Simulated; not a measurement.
# Single-point calculation, with input and output: CH$_{4}$BrSi (charge +1)

CH$_{4}$BrSi, charge +1, computed with RKS wB97M-V/def2-TZVPP.

The geometry comes from this level: PBE0-D4/def2-TZVP.

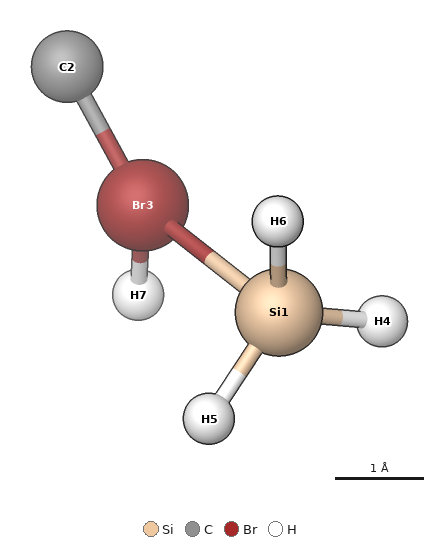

The input geometry (ball-and-stick view, seen at a tilt; atoms are numbered from 1 in the order of the input). Bond lengths as drawn: Br–C 1.81 Å, Br–H 1.55 Å, Br–Si 2.54 Å and H–Si 1.47 Å.

### The input
```yaml
crystal:
  periodic: [false, false, false]
  atoms:
    - {symbol: Si, position_ang: [-0.926905, 0.678793, -0.339950]}
    - {symbol: C, position_ang: [2.015884, -0.959729, 1.850910]}
    - {symbol: Br, position_ang: [1.040613, -0.782471, 0.338655]}
    - {symbol: H, position_ang: [-1.897868, -0.384327, -0.653804]}
    - {symbol: H, position_ang: [-0.301253, 1.386470, -1.470977]}
    - {symbol: H, position_ang: [-1.037235, 1.374760, 0.952536]}
    - {symbol: H, position_ang: [1.242112, -1.574024, -0.973051]}
basis:
  gaussian: {orbitals: def2-TZVPP}
total_charge: 1
hamiltonian: {xc: {name: wB97M-V}}
```

Hardware: 2 threads of Arm Neoverse V2, 23 GiB of memory available, shared host.

Command:
```bash
dft run in.yaml --threads 2 --pin off --events-out ev --progress --plain --max-ram 4352MiB
```

### The program's output
```
Functional definition: wB97M-V
  name "wB97M-V"
  cite "Mardirossian & Head-Gordon, J. Chem. Phys. 144, 214110 (2016) doi:10.1063/1.4952647"
  cite "Becke, J. Chem. Phys. 107, 8554 (1997) doi:10.1063/1.475007"
  cite "Vydrov & Van Voorhis, J. Chem. Phys. 133, 244103 (2010) doi:10.1063/1.3521275"
  # Of w^i u^j: cxij and so on, Table III.
  parameter omega = 0.3/bohr
  parameter cx = 0.15
  parameter cx01 = 1.007
  parameter cx10 = 0.259
  parameter css00 = 0.443
  parameter css04 = -1.437
  parameter css10 = -4.535
  parameter css20 = -3.390
  parameter css43 = 4.278
  parameter cos00 = 1.000
  parameter cos10 = 1.358
  parameter cos20 = 2.924
  parameter cos21 = -8.812
  parameter cos60 = -1.390
  parameter cos61 = 9.142
  parameter b = 6.0
  parameter c = 0.01
  gx(w, u) = 1 - cx + cx01*u + cx10*w
  gss(w, u) = css00 + css04*u^4 + css10*w + css20*w^2 + css43*w^4*u^3
  gos(w, u) = cos00 + cos10*w + (cos20 + cos21*u)*w^2 + (cos60 + cos61*u)*w^6
  exchange = spin_sum(e_x_unif_sr(omega)*gx(b97_w, b97_u_x)) + cx*exact_x_sr(omega) + exact_x_lr(omega)
  correlation = spin_sum(e_c_pw_mod_same_spin*gss(b97_w, b97_u_same))
      + integral(e_c_pw_mod_opposite_spin*gos(b97_w_opposite, b97_u_opposite)) + vv10(b, c)
1115 factors; their error is unknown
225 factors; integrals over basis functions are off by at most 1.0e-5 eV
mean field evaluation 1: about -79002.2711 eV, gradient 2.7e1 eV
mean field evaluation 2: about -79000.7275 eV, gradient 3.5e1 eV
mean field evaluation 4: about -79004.5601 eV, gradient 1.4e0 eV
mean field evaluation 8: about -79004.5696 eV, gradient 5.6e-2 eV
mean field evaluation 16: about -79004.8168 eV, gradient 5.6e-4 eV
mean field -79004.81676331 eV, -2903.3734646636 hartree, gradient 3.7e-5 eV, S^2 0.000000; 0 other end points of the search recorded, 0 dependent functions left out
reference -79004.81681443 eV, -2903.3734665422 hartree; 29, 29 occupied and 148, 148 virtual orbitals, 1115 factors
Total energy: -79004.81681443 eV, -2903.3734665422 hartree
```

### Key numbers

```tsv
quantity	value
outcome	converged
total energy	−79004.8168 eV
SCF solution under orbital rotations	stable
wall time	11 s (CPU time 20 s)
peak memory	0.49 GiB
```
